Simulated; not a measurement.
**H₂ (singlet): inputs that go wrong**

1 input is run for H₂ (singlet) as typed; the log has to tell whether the result can be used and what must change.

Program: an electronic-structure code, Gaussian basis. Level of theory: the settings change from run to run. These are calculated values, not measurements.

## Step 1: The geometry

The geometry is an MP2(full)/6-31G* stationary point (not a proven minimum).

2 atoms, charge 0, spin multiplicity 1.

Atoms are counted from 1 here; the program's logs count them from 0.

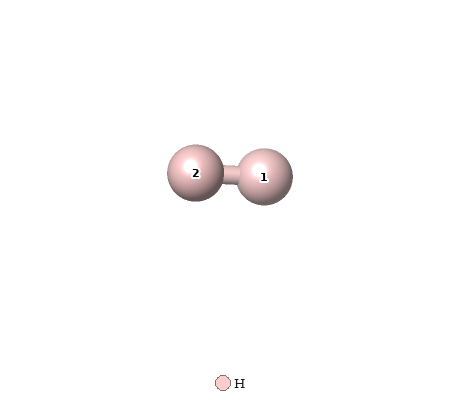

The structure; hydrogen pink; atoms are numbered from 1 in the order of the file.

## Step 2: Input 1

Contents of in.yaml:

```yaml
crystal:
  periodic: [false, false, false]
  atoms:
    - {symbol: H, position_ang: [0.000000, 0.000000, 0.000000]}
    - {symbol: H, position_ang: [0.000000, 0.000000, 0.737166]}
basis:
  gaussian: {orbitals: cc-pVTZ}
correlation: {method: sc_nevpt2, electrons: valence, active_space: {window: {electrons: 2, orbitals: 200}}}
```

Command:

```
> dft run in.yaml --threads 1 --pin off --events-out ev --progress --plain --max-ram 2502MiB
```

The program printed:

```text
Functional definition: HF
  name "HF"
  cite "Fock, Z. Phys. 61, 126 (1930) doi:10.1007/BF01340294"
  parent pbe
  exchange = exact_x
  correlation = 0
145 factors; integrals over basis functions are off by at most 1.0e-3 eV
mean field evaluation 1: about -30.7516 eV, gradient 3.7e0 eV
mean field evaluation 2: about -30.7498 eV, gradient 3.7e0 eV
mean field evaluation 4: about -30.8302 eV, gradient 5.9e-2 eV
mean field evaluation 8: about -30.8301 eV, gradient 1.8e-7 eV
mean field -30.83007550 eV, -1.1329843772 hartree, gradient 4.2e-7 eV, S^2 0.000000; 0 other end points of the search recorded, 0 dependent functions left out
reference -30.83007550 eV, -1.1329843772 hartree; 1, 1 occupied and 27, 27 virtual orbitals, 145 factors
Error: 2 electrons in 200 orbitals form no window around the highest filled level of the reference
```

Wall time 0.06 s (1 thread of AMD EPYC 9R45, shared host).

Diagnosis: The run stopped with an error. The active window can't be built from these electrons and orbitals. Cure: choose counts that fit the spin, the electrons and the basis.

## Step 3: Summary

```tsv
input	level	ended	cause	time
1	NEVPT2(2,200)/cc-pVTZ	stopped by an error	the active window can't be built from these electrons and orbitals	0.06 s
```

1 stopped by an error.
